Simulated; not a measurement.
## Run report: Co, single-point calculation

The run: single-point calculation of Co (P6₃/mmc, 2 atoms in the cell). Method and program: DFT, PBE, plane waves, PAW, spin-polarised.

The structure derives from an entry of the Crystallography Open Database. Figures and captions count atoms from 1; the log counts them from 0 in places.

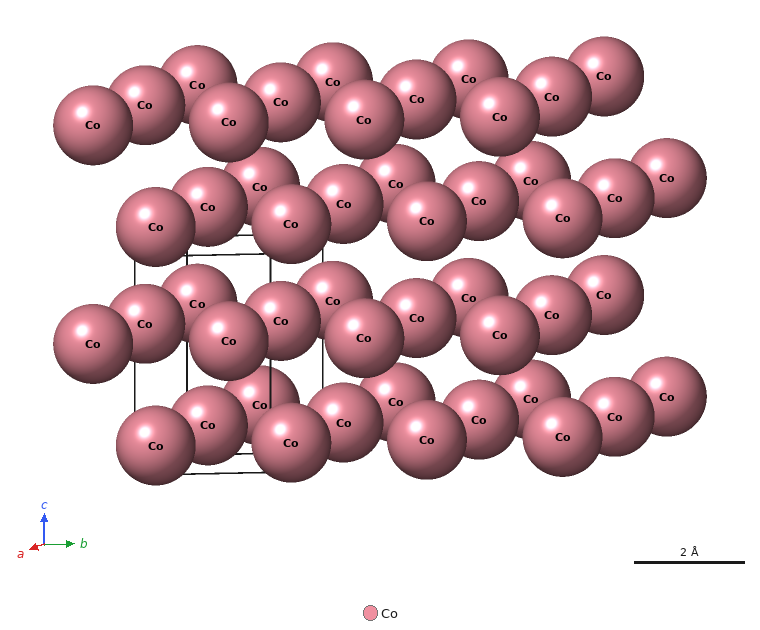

Fig. 1: The input geometry (spheres-only view of the cell of the calculation, repeated 3 × 4 × 2, seen slightly off an axis). An atom can appear more than once, as a periodic image.

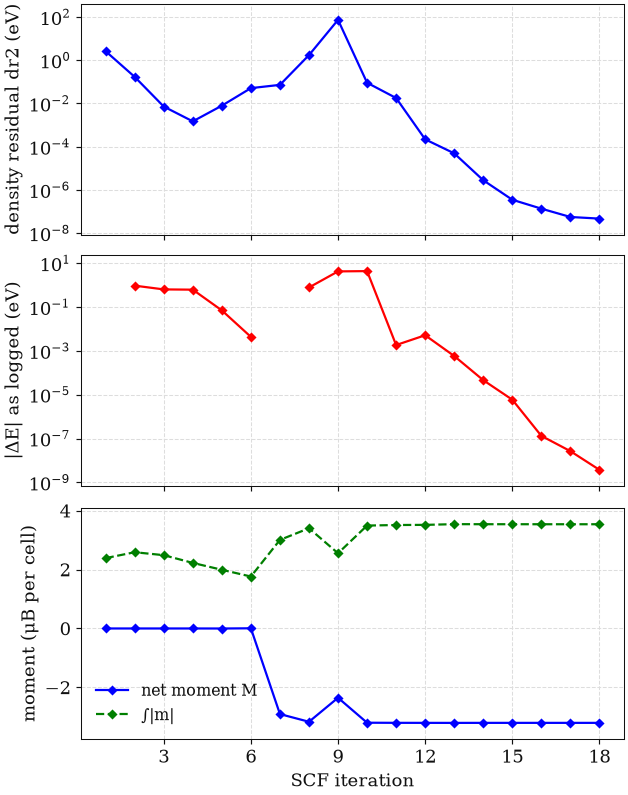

Fig. 2: Convergence of the self-consistent field: density residual dr2, size of the energy change and magnetic moment against the SCF iteration. The residual falls unevenly and jumps up by a factor of two or more 4 times on the way down. The net moment goes from 0.0 to −3.2 μB per cell.

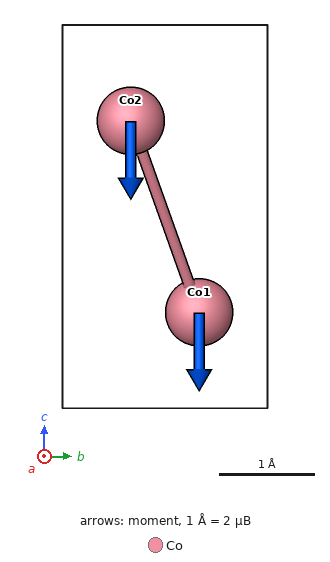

Fig. 3: Magnetic moments of the sites as blue arrows (ball-and-stick view of the cell of the calculation, along the a axis; atoms are numbered from 1 in the order of the input); small moments hardly show. The run is collinear, so the axis drawn is arbitrary. Site moments: Co1, Co2 (−1.68 μB). They are counted near the atoms and needn't add up to the moment of the cell.

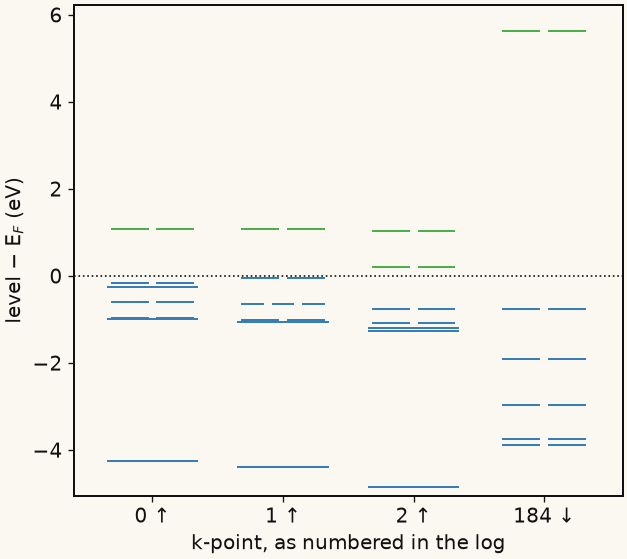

Fig. 4: Kohn–Sham levels near the Fermi level (dotted) at the few k-points that the log prints; levels within 0.02 eV of each other stand side by side. The system is metallic on the full mesh.

These pictures come from the run below.

**The input**
```yaml
crystal:
  lattice:
    - [2.4922474725, 0.0, 0.0]
    - [-1.2461237362, 2.1583496237, 0.0]
    - [0.0, 0.0, 4.0333870802]
  atoms:
    - { symbol: Co, position: [0.3333333333, 0.6666666667, 0.25], spin: -1.84 }
    - { symbol: Co, position: [0.6666666667, 0.3333333333, 0.75], spin: 1.84 }
basis:
  ecutwfc: 420
kpoints:
  mp_grid: { grid: [18, 18, 8] }
hamiltonian:
  xc: pbe
scf:
  occupations: { method: gaussian, width: 0.15 }
  initial_density: { chi_scale: 0.1 }
output:
  forces: true
  eigenvalues: true
  stress: true
magnetization:
  spin_polarized: true
```

Launch command:
```bash
dft run input.yaml --threads 2 --pin off --max-ram 5120MiB --backend cpu --events-out ev --progress --plain --runs-dir out
```

**Log**
```
Engine: dft, x86_64-unknown-linux-gnu
Pseudopotentials: kind: paw
Pseudopotential: Co, paw, valence charge 17, recommended cutoff 420 eV (normal), Co.paw
Functional definition: PBE
  parameter kappa = 0.804
  parameter beta = 0.06672455060314922
  exchange = pbe_x(kappa = kappa, mu = beta*pi^2/3)
  correlation = pbe_c(beta = beta)
Crystal: 2 atoms, lattice volume = 21.696 Å³
Basis set: ecut = 420 eV, 403 PW (Γ), exchange–correlation on 36×36×54 points (8 copies of the dense FFT grid, shifted against one another)
Bands: 23, of which v1, the nominal top of the filled ones, is band 17 counted from 1 (16 counted from 0)
Symmetry: 12 space group operations
Space group: P-6m2 (ITA 187), of the structure as read, at distance tolerance 2.8e-5 Å
Magnetic group: BNS 194.267 (UNI 1497), of the structure as read, at distance tolerance 2.8e-5 Å
k-points: 185 of 2592 (time reversal used)
Non-local potential: Co, projectors of the file, l = 0: 3, l = 1: 2, l = 2: 3, l = 3: 1
PAW form: soft (Blöchl's): semilocal exchange-correlation on the pseudo side does not see the compensation charge
PAW one-centre angular grid: Co, 590 points (default); XC on 64 Gauss nodes
Initial density: superposition of atomic densities (chi_scale 0.1, normalization cell)
Starting moments: Σ|m| = 3.68 μB on 2 of 2 sites
Starting magnetic order: antiferromagnet; an inversion exchanges its spin sublattices: spin-degenerate at every k-point
Initial wavefunctions: pseudopotential atomic-orbital guess
Functional: x = pbe(κ = 0.804, μ = 0.2195149727645171), c = pbe(β = 0.06672455060314922)
SCF iter   1: F=—  HF=-10251.496043 eV  |F-HF|=—  |Δ(HF+E_count)|=         —  Δρ=1.03e-1 (↑1.03e-1 ↓1.03e-1)  dr2=2.60e0  dr2_m=1.05e0  M=-0.000 μB ∫|m|=2.389 μB  β_m=0.30  ethr=3.10e-3  ⟨swp⟩=4.8  Hψ=31143  notcnv=0
Mixer restart at iter 1: flushing history
preconditioner: auto → none  [metal: Δε(μ)=0.002 eV  Ē_g=8.970 eV  σ=0.150 eV  W_gap=0.01  n_scr=8 (ndim 8)  ℏωp=33.8 eV  f_vac=0.000  D(μ)=4.71/eV (n_scr^D=98)  sad-step TF]
SCF iter   2: F=—  HF=-10250.560747 eV  |F-HF|=—  |Δ(HF+E_count)|=   9.35e-1  Δρ=3.78e-2 (↑3.78e-2 ↓3.78e-2)  dr2=1.69e-1  dr2_m=2.30e-1  M=0.000 μB ∫|m|=2.589 μB  β_m=0.37  ethr=3.10e-3  ⟨swp⟩=2.6  Hψ=16107  notcnv=0  defer=190
SCF iter   3: F=—  HF=-10251.192240 eV  |F-HF|=—  |Δ(HF+E_count)|=   6.31e-1  Δρ=2.64e-2 (↑2.64e-2 ↓2.64e-2)  dr2=7.18e-3  dr2_m=1.32e-1  M=-0.000 μB ∫|m|=2.489 μB  β_m=0.69  ethr=4.96e-4  ⟨swp⟩=1.9  Hψ=9506  notcnv=0  defer=190
SCF iter   4: F=—  HF=-10251.805799 eV  |F-HF|=—  |Δ(HF+E_count)|=   6.14e-1  Δρ=2.34e-2 (↑2.34e-2 ↓2.34e-2)  dr2=1.48e-3  dr2_m=1.08e-1  M=0.000 μB ∫|m|=2.226 μB  β_m=0.68  ethr=2.11e-5  ⟨swp⟩=2.4  Hψ=17307  notcnv=0  defer=190
SCF iter   5: F=—  HF=-10251.875394 eV  |F-HF|=—  |Δ(HF+E_count)|=   6.96e-2  Δρ=1.16e-2 (↑1.10e-2 ↓1.16e-2)  dr2=7.87e-3  dr2_m=2.30e-2  M=-0.001 μB ∫|m|=1.993 μB  β_m=0.92  ethr=4.37e-6  ⟨swp⟩=2.0  Hψ=17533  notcnv=0  defer=176
SCF iter   6: F=—  HF=-10251.871089 eV  |F-HF|=—  |Δ(HF+E_count)|=   4.31e-3  Δρ=1.13e-2 (↑1.13e-2 ↓1.02e-2)  dr2=5.11e-2  dr2_m=3.33e-3  M=0.006 μB ∫|m|=1.764 μB  β_m=0.94  ethr=4.37e-6  ⟨swp⟩=2.1  Hψ=17250  notcnv=0  defer=173
SCF iter   7: F=—  HF=-10253.224730 eV  |F-HF|=—  |Δ(HF+E_count)|=         —  Δρ=2.63e-1 (↑2.60e-1 ↓2.63e-1)  dr2=7.23e-2  dr2_m=1.36e1  M=-2.907 μB ∫|m|=3.007 μB  β_m=0.94  ethr=4.37e-6  ⟨swp⟩=2.1  Hψ=17037  notcnv=0  defer=180
Mixer restart at iter 7: flushing history
SCF iter   8: F=—  HF=-10252.451579 eV  |F-HF|=—  |Δ(HF+E_count)|=   7.73e-1  Δρ=1.08e-1 (↑1.08e-1 ↓5.52e-2)  dr2=1.72e0  dr2_m=1.01e0  M=-3.168 μB ∫|m|=3.403 μB  β_m=0.97  ethr=4.37e-6  ⟨swp⟩=3.7  Hψ=26865  notcnv=0  defer=291
SCF iter   9: F=—  HF=-10256.634736 eV  |F-HF|=—  |Δ(HF+E_count)|=    4.18e0  Δρ=3.91e-1 (↑3.91e-1 ↓2.69e-1)  dr2=7.36e1  dr2_m=2.21e0  M=-2.353 μB ∫|m|=2.554 μB  β_m=0.57  ethr=4.37e-6  ⟨swp⟩=4.5  Hψ=34219  notcnv=0  defer=356  recentre
SCF iter  10: F=—  HF=-10252.320862 eV  |F-HF|=—  |Δ(HF+E_count)|=    4.31e0  Δρ=2.15e-2 (↑2.15e-2 ↓6.25e-3)  dr2=9.06e-2  dr2_m=2.15e-2  M=-3.200 μB ∫|m|=3.494 μB  β_m=0.53  ethr=4.37e-6  ⟨swp⟩=4.1  Hψ=32375  notcnv=0  defer=377
SCF iter  11: F=—  HF=-10252.319027 eV  |F-HF|=—  |Δ(HF+E_count)|=   1.83e-3  Δρ=1.09e-2 (↑2.11e-3 ↓1.09e-2)  dr2=1.78e-2  dr2_m=4.32e-3  M=-3.204 μB ∫|m|=3.513 μB  β_m=0.41  ethr=4.37e-6  ⟨swp⟩=2.3  Hψ=20043  notcnv=0  defer=417
SCF iter  12: F=—  HF=-10252.313902 eV  |F-HF|=—  |Δ(HF+E_count)|=   5.12e-3  Δρ=3.05e-3 (↑3.05e-3 ↓2.95e-3)  dr2=2.18e-4  dr2_m=1.71e-3  M=-3.205 μB ∫|m|=3.518 μB  β_m=0.71  ethr=4.37e-6  ⟨swp⟩=2.0  Hψ=17967  notcnv=0  defer=360
SCF iter  13: F=—  HF=-10252.314481 eV  |F-HF|=—  |Δ(HF+E_count)|=   5.79e-4  Δρ=1.68e-3 (↑1.68e-3 ↓1.58e-3)  dr2=4.90e-5  dr2_m=5.11e-4  M=-3.206 μB ∫|m|=3.542 μB  β_m=0.59  ethr=6.42e-7  ⟨swp⟩=2.3  Hψ=14942  notcnv=0  defer=360
SCF iter  14: F=—  HF=-10252.314436 eV  |F-HF|=—  |Δ(HF+E_count)|=   4.58e-5  Δρ=7.96e-4 (↑7.25e-4 ↓7.96e-4)  dr2=2.79e-6  dr2_m=1.13e-4  M=-3.205 μB ∫|m|=3.540 μB  β_m=0.68  ethr=1.44e-7  ⟨swp⟩=2.0  Hψ=11868  notcnv=0  defer=360
SCF iter  15: F=—  HF=-10252.314430 eV  |F-HF|=—  |Δ(HF+E_count)|=   5.89e-6  Δρ=3.34e-4 (↑3.33e-4 ↓3.34e-4)  dr2=3.49e-7  dr2_m=2.17e-5  M=-3.205 μB ∫|m|=3.540 μB  β_m=0.84  ethr=8.20e-9  ⟨swp⟩=2.5  Hψ=13749  notcnv=0  defer=360
SCF iter  16: F=—  HF=-10252.314430 eV  |F-HF|=—  |Δ(HF+E_count)|=   1.32e-7  Δρ=4.31e-5 (↑4.15e-5 ↓4.31e-5)  dr2=1.35e-7  dr2_m=3.09e-7  M=-3.205 μB ∫|m|=3.539 μB  β_m=0.92  ethr=1.03e-9  ⟨swp⟩=2.0  Hψ=14439  notcnv=0  defer=360
SCF iter  17: F=—  HF=-10252.314430 eV  |F-HF|=—  |Δ(HF+E_count)|=   2.65e-8  Δρ=1.59e-5 (↑1.59e-5 ↓1.47e-6)  dr2=5.56e-8  dr2_m=1.28e-8  M=-3.205 μB ∫|m|=3.539 μB  β_m=0.96  ethr=3.98e-10  ⟨swp⟩=2.3  Hψ=11845  notcnv=0  defer=360
SCF iter  18: F=-10252.314430 eV  HF=-10252.314430 eV  |F-HF|=4.27e-8  |Δ(HF+E_count)|=   3.73e-9  Δρ=1.19e-5 (↑1.19e-5 ↓3.82e-6)  dr2=4.68e-8  dr2_m=3.36e-9  M=-3.205 μB ∫|m|=3.539 μB  ethr=1.63e-10  ⟨swp⟩=5.7  Hψ=29518  notcnv=0
SCF 1 converged in 18 iterations: F = -10252.314430 eV  dr2 = 4.68e-8
  greatest PAW one-centre occupation: 1.001 electrons in one spin orbital (limit 2), on the Co atom at site 1 (counted from 0), in its partial waves of l = 1
WARN: the starting moments were not kept: 1 of 2 ended reversed and 1 kept their direction, counting a site from 0.1 μB. The largest reversed, site 1 (counted from 0, in the order of the report's site_moments_mub), started with +1.84 μB and closes at -1.7e0 μB in its sphere. The starting moments cancel, and the net magnetisation is 3.3e0 μB in size, over 0.1 of its absolute magnetisation of 3.5e0 μB. The SCF closed on another magnetic arrangement than the starting moments describe; that does not show which of the two is lower. To try another start: change the starting moments (crystal.atoms[].spin, magnetization.per_species, magnetization.initial_magnetization, or on a non-collinear deck that types none of these the spinor_matrix: blocks that start its atoms; where the total moment is fixed, keep their sum and leave initial_magnetization as it is; typed ones take the place of any that the run laid by itself, positive ones on a crystal's lanthanoids without a Hubbard term where scf.initial_density.shell_occupations: [] is typed); see also scf.mixing.spin_hold.
SCF converged after 18 iterations
Magnetization: -3.2047 μB (15.3977 up, 18.6023 down)
Absolute magnetization: 3.5406 μB (∫|ρ↑−ρ↓|, with the PAW one-centre terms)
Spin contamination: 0.0569 ħ² per cell (⟨S²⟩ above its minimum at these occupations)
Per-site moments (μB) at R_I (Å): [(-1.6792609783013188, 1.0219253822796417), (-1.6793201414103425, 1.0219253822796417)]
Free energy (F): -10252.314430 eV
Harris-Foulkes:  -10252.314430 eV  (|F-HF|=4.27e-8)
Internal energy: -10252.295960 eV  (E = F + TS)
E sigma→0 (E₀):  -10252.305195 eV
Entropy (-TS):   -0.018469 eV (-9.235 meV/atom)
Fermi energy:    18.702867 eV
--- Per-component energies (eV) ---
  E_band       = -487.663181
  E_kinetic    = 907.321688
  E_local      = -5664.544117  (includes V_loc(G=0)·N_el)
  E_nonlocal   = 908.218674
  E_hartree    = 2374.373414
  E_xc         = -318.033975
  E_vxc        = -410.405241  (∫ρ·V_xc dr)
  E_paw        = -3030.282660  (= ΣΔE_a)
  E_vpaw       = -977.000069  (= ΣTr[D̂ρ^β])
  E_aug_tail   = 0.000161  (compensation charges beyond the density's cutoff)
  E_ewald      = -5429.349144
  E_smearing   = -0.018469  (= −TS)
  E_closure    = -0.000000  (closes the sum)
  Σ components = -10252.314430   (vs F -10252.314430, Δ=0.00e0)
--- Forces (eV/Å), atoms counted from 1 ---
  atom   1  Co    -0.00000000     0.00000000     0.00000000
  atom   2  Co     0.00000000    -0.00000000     0.00000000
  max |Σ_I F_I| component: 1.85e-17 eV/Å
--- Stress (GPa, compression-positive) ---
        0.019254       0.000000       0.000000
        0.000000       0.019254       0.000000
        0.000000       0.000000       0.226035
  P = ⅓ Tr σ = 0.0882 GPa (0.882 kbar)
--- Band table (eV; the first three rows and the last of 370) ---
  k-point 0 ↑: bands = ["-75.3098", "-75.2494", "-38.7659", "-38.4699", "-38.4699", "-38.4186", "-38.4186", "-38.4080", "9.6535", "14.4404", "17.7086", "17.7384", "17.7384", "18.1086", "18.1086", "18.4416", "18.5464", "18.5464", "19.7801", "19.7801", "26.0239", "40.1843", "43.2510"]
  k-point 1 ↑: bands = ["-75.3076", "-75.2517", "-38.7526", "-38.4679", "-38.4679", "-38.4219", "-38.4206", "-38.4206", "9.8121", "14.3173", "17.6556", "17.6952", "17.6952", "18.0593", "18.0593", "18.0612", "18.6534", "18.6534", "19.7723", "19.7723", "26.8047", "40.0969", "42.5571"]
  k-point 2 ↑: bands = ["-75.3010", "-75.2582", "-38.7143", "-38.4623", "-38.4623", "-38.4612", "-38.4261", "-38.4261", "10.2787", "13.8584", "17.4274", "17.5101", "17.6307", "17.6307", "17.9359", "17.9359", "18.8988", "18.8988", "19.7308", "19.7308", "28.7176", "39.3544", "40.8348"]
  k-point 184 ↓: bands = ["-77.2957", "-77.2957", "-40.6908", "-40.6908", "-40.6209", "-40.6208", "-40.4928", "-40.4928", "14.8286", "14.8286", "14.9577", "14.9577", "15.7363", "15.7364", "16.8031", "16.8031", "17.9356", "17.9356", "24.3387", "24.3387", "25.9512", "25.9512", "28.1574"]
```

**Summary**

```tsv
quantity	value
outcome	converged
space group (tolerance 0.01 Å)	P6₃/mmc (194)
electrons treated	34
free energy	−10252.3144 eV
Fermi energy	18.703 eV
gap on the k-point mesh	none (metallic)
net moment of the cell	−3.20 μB
integrated absolute moment	3.54 μB
pressure	0.09 GPa
largest force (length of the vector)	under 0.001 eV/Å
hardware	2 threads of Intel Xeon (Granite Rapids), 32 GiB of memory available, shared host
wall time	12 s (CPU time 23 s)
peak memory	0.55 GiB
```

**Remarks**

Settings chosen away from the usual ones: scf.initial_density.chi_scale set to 0.1. The program warns: some starting moments were not kept.
